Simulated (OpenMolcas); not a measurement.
## Multiconfigurational calculation for Co⁷⁺

- system: Co⁷⁺.
- method: state-averaged CASSCF, active space 2 electrons in the shell 3d, basis ANO-RCC-VTZP, DKH2 scalar Hamiltonian, spin-orbit coupling by RASSI with atomic mean-field integrals (OpenMolcas)

**Results in brief**

```tsv
quantity	value
outcome	converged
lowest level	3d² ³F₂
first excited level	3d² ³F₃, 1,370 cm⁻¹ (measured: 1,430)
energy of the lowest spin-free term	−1376.64824 hartree
energy of the lowest spin-orbit level	−1376.65645 hartree
largest spread among components of a term	0.0 cm⁻¹
hardware	1 thread of Arm Neoverse V2, 24 GiB of memory available, shared host
wall time	7.3 s
```

**Notes**

Without dynamic correlation the splittings between terms come out too large, often by 20 to 50 %. To bear in mind: only configurations of the active space are included.

**Input**
```
&GATEWAY
Coord
1

Co 0.0 0.0 0.0
Basis=ANO-RCC-VTZP
Group=XYZ
NoMove
AngMom=0.0 0.0 0.0
AMFI
&SEWARD
&RASSCF
FileOrb=start.orb
Symmetry=1
Spin=3
nActEl=2 0 0
Inactive=3 6
Ras2=5 0
CIRoot=10 10 1
SDav=10
CIMx=300
Iter=120 100
PrWF=0.3
OrbListing=Nothing
MaxOrb=0
Atom
>>> COPY $Project.JobIph JOB001
&RASSCF
FileOrb=start.orb
Symmetry=1
Spin=1
nActEl=2 0 0
Inactive=3 6
Ras2=5 0
CIRoot=15 15 1
SDav=15
CIMx=300
Iter=120 100
PrWF=0.3
OrbListing=Nothing
MaxOrb=0
Atom
CIOnly
>>> COPY $Project.JobIph JOB002
&RASSI
NrOfJobIphs=2 10 15
1 2 3 4 5 6 7 8 9 10
1 2 3 4 5 6 7 8 9 10 11 12 13 14 15
IphNames
JOB001
JOB002
EJob
SpinOrbit
DIPRint=1.0
SOCoupling=1000.0
Subsets=2
MEES
Property=10
'ANGMOM' 1 'ANGMOM' 2 'ANGMOM' 3 'MLTPL  1' 1 'MLTPL  1' 2 'MLTPL  1' 3
'AMFI' 1 'AMFI' 2 'AMFI' 3 'MLTPL  2' 6
SOProperty=3
'ANGMOM' 1 'ANGMOM' 2 'ANGMOM' 3
```

The file start.orb holds starting orbitals from an earlier step. A driver script formed the levels outside the program, from RASSI's spin-orbit matrix and the active-space energies, averaged over the components of each term or state.

Command:
```bash
OMP_NUM_THREADS=1 MOLCAS_MEM=2252 MOLCAS_PROJECT=a pymolcas a.inp > a.log  # once for each step of the input, in one work folder
```

**Log (extracts)**
```
--- SEWARD ---
Basis set label: CO.ANO-RCC...6S5P3D2F1G.

      Electronic valence basis set:
      ------------------
      Associated Effective Charge  27.000000 au
      Associated Actual Charge     27.000000 au
      Nuclear Model: Point charge

      Shell  nPrim  nBasis  Cartesian Spherical Contaminant
         s      21       6        X
         p      15       5        X
         d      10       3                 X
         f       6       2                 X
         g       4       1                 X
                  Relativistic Douglas-Kroll-Hess integrals:
                    - DKH order of Hamiltonian: 2
                    - DKH order of Properties : 0
                  Atomic mean-field integrals
--- RASSCF ---
Wave function specifications:
      -----------------------------

      Number of closed shell electrons          18
      Number of electrons in active shells       2
      Max number of holes in RAS1 space          0
      Max nr of electrons in RAS3 space          0
      Number of inactive orbitals                9
      Number of active orbitals                  5
      Number of secondary orbitals              45
      Spin quantum number                      1.0
      State symmetry                             1
Orbital specifications:
      -----------------------

      Symmetry species                           1   2
                                                ag  au
      Frozen orbitals                            0   0
      Inactive orbitals                          3   6
      Active orbitals                            5   0
      RAS1 orbitals                              0   0
      RAS2 orbitals                              5   0
      RAS3 orbitals                              0   0
      Secondary orbitals                        22  23
      Deleted orbitals                           0   0
      Number of basis functions                 30  29
      Number of CSFs                            10
      Number of root(s) required                10
      Iter CI   SX   CI       RASSCF       Energy    max ROT     max BLB   max BLB  Level Ln srch  Step   QN
          iter iter root      energy       change     param      element    value   shift minimum  type update
 Nr of preliminary CI iterations:   1
      Total energies have been shifted. Add                -1000.00 au
        1   1    2    0  -376.61321870    0.00E+00  -3.03E-08    6  10 2 -1.91E-07   0.00   0.00    SX    NO
        2   1    1    0  -376.61321870   -1.36E-12   0.00E+00    6  13 2 -2.96E-08   0.00   0.00    SX    NO
        3   1    1    0  -376.61321870    2.27E-13   0.00E+00    6  13 2 -2.96E-08   0.00   0.00    SX    NO
        4   1    1    0  -376.61321870    4.55E-13   0.00E+00    6  13 2 -2.96E-08   0.00   0.00    SX    NO
      Convergence after  4 iterations
        5   1    1    0  -376.61321870   -9.09E-13   0.00E+00    6  13 2 -2.96E-08   0.00   0.00    SX    NO
      Natural orbitals and occupation numbers for root  1
      sym 1:   0.109719   0.000000   0.890281   0.109719   0.890281
      Natural orbitals and occupation numbers for root  2
      sym 1:   0.817109   0.182891  -0.000000   0.817109   0.182891
      Natural orbitals and occupation numbers for root  3
      sym 1:   0.993183  -0.000000   0.006817   0.006817   0.993183
::    RASSCF root number  1 Total energy:  -1376.64824177
::    RASSCF root number  2 Total energy:  -1376.64824177
::    RASSCF root number  3 Total energy:  -1376.64824177
::    RASSCF root number  4 Total energy:  -1376.64824177
::    RASSCF root number  5 Total energy:  -1376.64824177
::    RASSCF root number  6 Total energy:  -1376.64824177
::    RASSCF root number  7 Total energy:  -1376.64824177
::    RASSCF root number  8 Total energy:  -1376.53149820
::    RASSCF root number  9 Total energy:  -1376.53149820
::    RASSCF root number 10 Total energy:  -1376.53149820
--- RASSCF ---
Wave function specifications:
      -----------------------------

      Number of closed shell electrons          18
      Number of electrons in active shells       2
      Max number of holes in RAS1 space          0
      Max nr of electrons in RAS3 space          0
      Number of inactive orbitals                9
      Number of active orbitals                  5
      Number of secondary orbitals              45
      Spin quantum number                      0.0
      State symmetry                             1
Orbital specifications:
      -----------------------

      Symmetry species                           1   2
                                                ag  au
      Frozen orbitals                            0   0
      Inactive orbitals                          3   6
      Active orbitals                            5   0
      RAS1 orbitals                              0   0
      RAS2 orbitals                              5   0
      RAS3 orbitals                              0   0
      Secondary orbitals                        22  23
      Deleted orbitals                           0   0
      Number of basis functions                 30  29
      Number of CSFs                            15
      Number of root(s) required                15
      Iter CI   SX   CI       RASSCF       Energy    max ROT     max BLB   max BLB  Level Ln srch  Step   QN
          iter iter root      energy       change     param      element    value   shift minimum  type update
 Nr of preliminary CI iterations:   1
        1   1    0    0 -1376.49847406    0.00E+00   0.00E+00    5  13 1 -7.39E-03*  0.00   0.00    SX    NO
      Natural orbitals and occupation numbers for root  1
      sym 1:   0.571429   0.006392   0.373331   0.477420   0.571429
      Natural orbitals and occupation numbers for root  2
      sym 1:   0.571429   0.571429   0.013137   0.496170   0.347836
      Natural orbitals and occupation numbers for root  3
      sym 1:   0.500410   0.015107   0.571429   0.571429   0.341626
::    RASSCF root number  1 Total energy:  -1376.54988922
::    RASSCF root number  2 Total energy:  -1376.54988922
::    RASSCF root number  3 Total energy:  -1376.54988922
::    RASSCF root number  4 Total energy:  -1376.54988922
::    RASSCF root number  5 Total energy:  -1376.54988922
::    RASSCF root number  6 Total energy:  -1376.49540889
::    RASSCF root number  7 Total energy:  -1376.49540889
::    RASSCF root number  8 Total energy:  -1376.49540889
::    RASSCF root number  9 Total energy:  -1376.49540889
::    RASSCF root number 10 Total energy:  -1376.49540889
::    RASSCF root number 11 Total energy:  -1376.49540889
::    RASSCF root number 12 Total energy:  -1376.49540889
::    RASSCF root number 13 Total energy:  -1376.49540889
::    RASSCF root number 14 Total energy:  -1376.49540889
::    RASSCF root number 15 Total energy:  -1376.26898479
--- RASSI ---
SPIN-FREE ENERGIES:
  (Shifted by EMIN (a.u.) =      -1376.6482417694)

 SF State       Relative EMIN(au)   Rel lowest level(eV)    D:o, cm**(-1)      L_eff

     1             0.0000000000        0.0000000000              0.0000         3.0
     2             0.0000000000        0.0000000000              0.0000         3.0
     3             0.0000000000        0.0000000000              0.0000         3.0
     4             0.0000000000        0.0000000000              0.0000         3.0
     5             0.0000000000        0.0000000000              0.0000         3.0
     6             0.0000000000        0.0000000000              0.0000         3.0
     7             0.0000000000        0.0000000000              0.0000         3.0
    11             0.0983525459        2.6763091146          21585.8888         2.0
    12             0.0983525459        2.6763091146          21585.8888         2.0
    13             0.0983525459        2.6763091146          21585.8888         2.0
    14             0.0983525459        2.6763091146          21585.8888         2.0
    15             0.0983525459        2.6763091146          21585.8888         2.0
    10             0.1167435657        3.1767542577          25622.2510         1.0
     8             0.1167435657        3.1767542577          25622.2510         1.0
     9             0.1167435657        3.1767542577          25622.2510         1.0
    16             0.1528328765        4.1587944348          33542.9392         4.0
    17             0.1528328765        4.1587944348          33542.9392         4.0
    18             0.1528328765        4.1587944348          33542.9392         4.0
    19             0.1528328765        4.1587944348          33542.9392         4.0
    20             0.1528328765        4.1587944348          33542.9392         4.0
    21             0.1528328765        4.1587944348          33542.9392         4.0
    22             0.1528328765        4.1587944348          33542.9392         4.0
    23             0.1528328765        4.1587944348          33542.9392         4.0
    24             0.1528328765        4.1587944348          33542.9392         4.0
    25             0.3792569803       10.3201081782          83237.2859         0.0
     Dipole printing threshold changed to   1.00000000E+00
Eigenvalues of complex Hamiltonian:
   -----------------------------------
  (Shifted by EMIN (a.u.) =      -1376.6482417694)

 SO State       Relative EMIN(au)   Rel lowest level(eV)    D:o, cm**(-1)     J-value

     1            -0.0082038818        0.0000000000              0.0000         1.6
     2            -0.0082038818        0.0000000000              0.0000         1.3
     3            -0.0082038818        0.0000000000              0.0000         1.5
     4            -0.0082038818        0.0000000000              0.0000         1.7
     5            -0.0082038818        0.0000000000              0.0000         1.6
     6            -0.0019638924        0.1697987608           1369.5194         2.5
     7            -0.0019638924        0.1697987608           1369.5194         1.5
     8            -0.0019638924        0.1697987608           1369.5194         2.7
     9            -0.0019638924        0.1697987608           1369.5194         2.4
    10            -0.0019638924        0.1697987608           1369.5194         2.0
    11            -0.0019638924        0.1697987608           1369.5194         2.6
    12            -0.0019638924        0.1697987608           1369.5194         2.6
    13             0.0057867612        0.3807047887           3070.5912         2.9
    14             0.0057867612        0.3807047887           3070.5912         3.1
    15             0.0057867612        0.3807047887           3070.5912         3.4
    16             0.0057867612        0.3807047887           3070.5912         3.2
    17             0.0057867612        0.3807047887           3070.5912         3.3
    18             0.0057867612        0.3807047887           3070.5912         3.0
    19             0.0057867612        0.3807047887           3070.5912         2.7
    20             0.0057867612        0.3807047887           3070.5912         3.5
    21             0.0057867612        0.3807047887           3070.5912         3.5
    22             0.0971987319        2.8681512328          23133.1998         1.5
    23             0.0971987319        2.8681512328          23133.1998         1.6
    24             0.0971987319        2.8681512328          23133.1998         1.5
    25             0.0971987319        2.8681512328          23133.1998         1.5
    26             0.0971987319        2.8681512328          23133.1998         1.7
    27             0.1124688204        3.2836715070          26484.5968         0.0
    28             0.1147796733        3.3465530185          26991.7704         0.6
    29             0.1147796733        3.3465530185          26991.7704         0.6
    30             0.1147796733        3.3465530185          26991.7704         1.0
    31             0.1202095842        3.4943084219          28183.4981         1.8
    32             0.1202095842        3.4943084219          28183.4981         1.0
    33             0.1202095842        3.4943084219          28183.4981         2.0
    34             0.1202095842        3.4943084219          28183.4981         1.8
    35             0.1202095842        3.4943084219          28183.4981         1.1
    36             0.1529377926        4.3848883406          35366.5096         3.6
    37             0.1529377926        4.3848883406          35366.5096         3.1
    38             0.1529377926        4.3848883406          35366.5096         3.4
    39             0.1529377926        4.3848883406          35366.5096         3.0
    40             0.1529377926        4.3848883406          35366.5096         2.9
    41             0.1529377926        4.3848883406          35366.5096         3.0
Weights of the five most important spin-orbit-free states for each spin-orbit state.

 SO State  Total energy (au)           Spin-free states, spin, and weights
 -------------------------------------------------------------------------------------------------------
    1        -0.008204       7 1.0  0.1930    4 1.0  0.1844    3 1.0  0.1750    6 1.0  0.1464    1 1.0  0.1287
    2        -0.008204       7 1.0  0.2590    1 1.0  0.2045    4 1.0  0.1367    5 1.0  0.1318    6 1.0  0.1120
    3        -0.008204       6 1.0  0.2450    3 1.0  0.2118    7 1.0  0.1819    5 1.0  0.1362    4 1.0  0.0998
    4        -0.008204       2 1.0  0.3021    5 1.0  0.1999    4 1.0  0.1777    3 1.0  0.1440    1 1.0  0.0922
    5        -0.008204       1 1.0  0.2171    2 1.0  0.1972    5 1.0  0.1735    6 1.0  0.1526    4 1.0  0.1133
    6        -0.001964       6 1.0  0.2848    7 1.0  0.1975    5 1.0  0.1447    1 1.0  0.1315    4 1.0  0.1043
    7        -0.001964       7 1.0  0.4165    1 1.0  0.1656    4 1.0  0.1217    6 1.0  0.1045    2 1.0  0.0714
    8        -0.001964       2 1.0  0.2471    7 1.0  0.2108    4 1.0  0.1783    5 1.0  0.1581    6 1.0  0.1257
    9        -0.001964       4 1.0  0.3098    5 1.0  0.2876    3 1.0  0.2454    7 1.0  0.0524    1 1.0  0.0428
   10        -0.001964       3 1.0  0.2313    5 1.0  0.2192    6 1.0  0.1468    2 1.0  0.1466    1 1.0  0.1448
   11        -0.001964       2 1.0  0.3355    6 1.0  0.2025    4 1.0  0.1372    3 1.0  0.1339    1 1.0  0.1109
   12        -0.001964       1 1.0  0.3640    3 1.0  0.2396    6 1.0  0.1159    5 1.0  0.1058    2 1.0  0.0677
```

**Spin-orbit levels, grouped by J and assigned**

```
Configuration  Level  E (eV)  LS purity (%)  Landé g
          3d²    ³F₂       0            100    0.667
          3d²    ³F₃  0.1698            100    1.084
          3d²    ³F₄  0.3807            100    1.250
          3d²    ¹D₂   2.868             93    1.032
          3d²    ³P₀   3.284            100        –
          3d²    ³P₁   3.347            100    1.501
          3d²    ³P₂   3.494             93    1.468
          3d²    ¹G₄   4.385            100    1.000
          3d²    ¹S₀   10.55            100        –
```

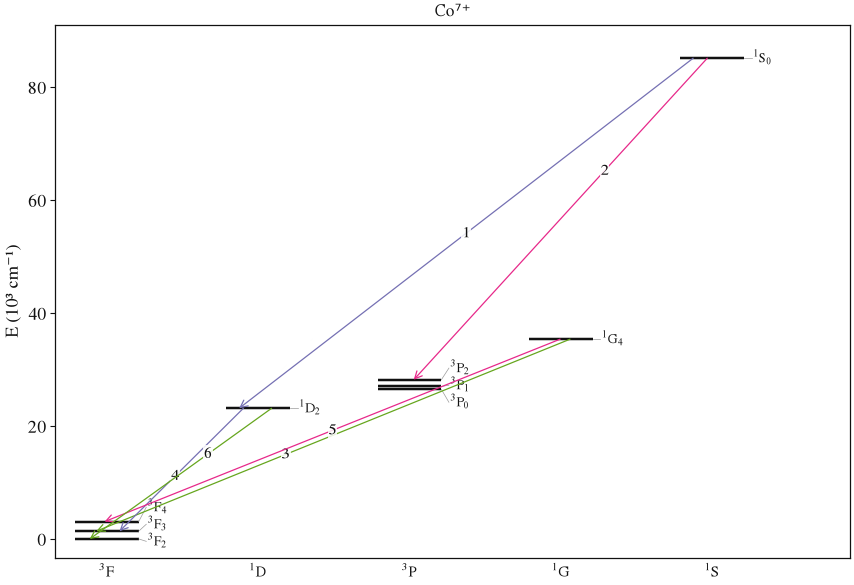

Fig. 1: Levels of Co⁷⁺ with 6 numbered transitions. Rates are at computed energies.

| No. | Upper | Lower | Type | λ (vacuum) | A (s⁻¹) |
| --- | --- | --- | --- | --- | --- |
| 1 | 3d² ¹S₀ | 3d² ¹D₂ | E2 | 161 nm | 53 |
| 2 | 3d² ¹S₀ | 3d² ³P₂ | E2 | 176 nm | 2.8 |
| 3 | 3d² ¹G₄ | 3d² ³F₃ | M1 | 294 nm | 0.57 |
| 4 | 3d² ¹D₂ | 3d² ³F₃ | M1 | 459 nm | 1.2 |
| 5 | 3d² ¹G₄ | 3d² ³F₄ | M1 | 310 nm | 0.81 |
| 6 | 3d² ¹D₂ | 3d² ³F₂ | M1 | 432 nm | 0.72 |

Line 1 has the largest rate; it falls in the vacuum ultraviolet region.

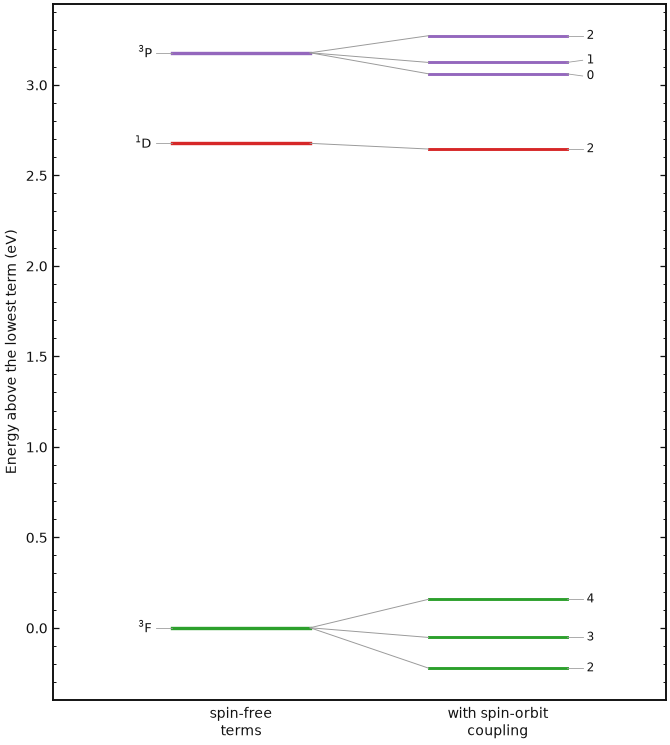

Fig. 2: Terms of Co⁷⁺ without and with spin-orbit coupling; numbers at the right are J. ³F (at 0) splits over 0.381 eV into J = 2, 3, 4 from the bottom up (normal); ¹D (at 2.68 eV) gives the one level J = 2; ³P (at 3.18 eV) splits over 0.211 eV into J = 0, 1, 2 from the bottom up (normal). The ground level lies 0.223 eV below the lowest term.
